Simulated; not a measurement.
# Heat capacity of CuPd from its phonons

CuPd (space group Pm3̄m, No. 221); a = 2.961 Å. The phonons behind the curve were computed with PBEsol from force constants that density-functional perturbation theory gave on 4 × 4 × 4 wavevectors, at the computed lattice constants.

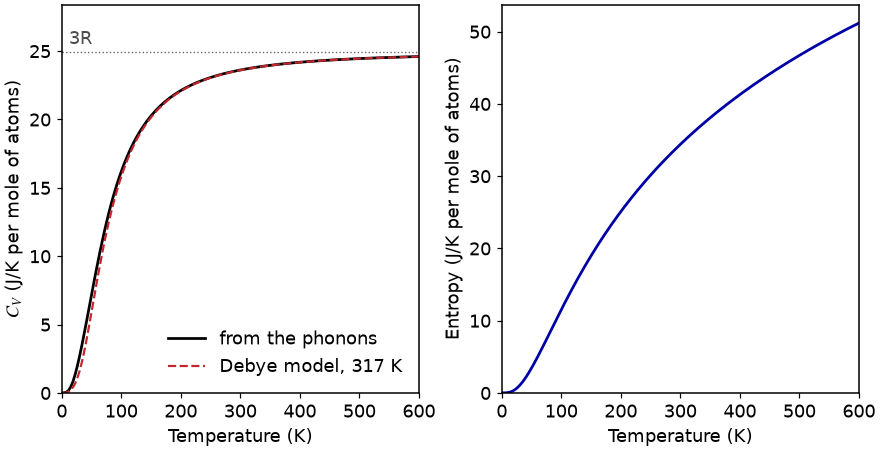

At 300 K the heat capacity is 23.6 J/K per mole of atoms, 95 % of the classical 3R = 24.9. Half of 3R is reached at 75 K and 90 % at 214 K. The highest phonon frequency is 245 cm⁻¹, which corresponds to 353 K: far below that temperature the stiffest modes are hardly excited. The dashed line is a Debye model with 317 K, taken from the second moment of the spectrum. It departs most near 41 K, where it is 1.3 J/K lower than the sum over the computed modes. The vibrational entropy at 300 K is 34.4 J/K per mole of atoms. All of this is harmonic, at constant volume.

Run time: 9.8 min on 4 threads of Arm Neoverse V1, shared host (DFPT phonons, PBEsol, CuPd, 2 atoms, k-mesh 16×16×16, cutoff 420 eV, q-mesh 4×4×4).
